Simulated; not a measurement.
# FeO: how its magnetic order melts

Wuestite (FeO) in the cubic space group Fm3̄m; a = 4.311 Å. Exchange couplings were calculated with the PBE+U functional (a plane-wave cutoff of 420 eV and 10 × 10 × 5 k-points for the magnetic cell of 4 atoms), with U = 4.5 eV on Fe d, in the antiferromagnetic state. A classical Heisenberg model with these couplings (pairs out to 4.3 Å, 512 spins in a periodic cell) was then sampled by Monte Carlo. The order parameter is 1 when all spins follow the pattern of the state that the couplings come from.

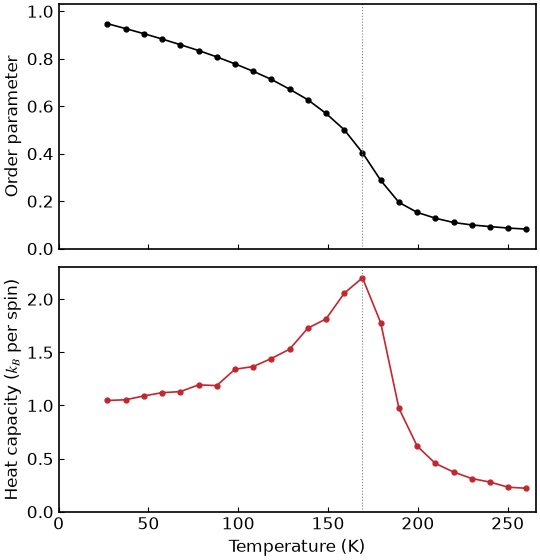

**Read the transition temperature off the plots.** The heat capacity is highest at 169 K, and the order parameter falls through one half at 159 K.

**Mean-field theory with the same couplings gives 226 K. How far is that from the simulation, and why?** It lies 34 % above the peak. Mean-field theory leaves out fluctuations; the small cell also moves the peak down by a few per cent.

Above the transition the order parameter doesn't drop to zero, because the cell holds only 512 spins. In experiment too, the crystal is an antiferromagnet.

The run (SCF, exchange couplings and bands, from a saved state, PBE+U, spin-polarised, FeO, 4 atoms, k-mesh 10×10×5, cutoff 420 eV) took 27 min on 4 threads of Intel Xeon Platinum 8488C (Sapphire Rapids), shared host. The earlier runs whose files it reads are not counted.
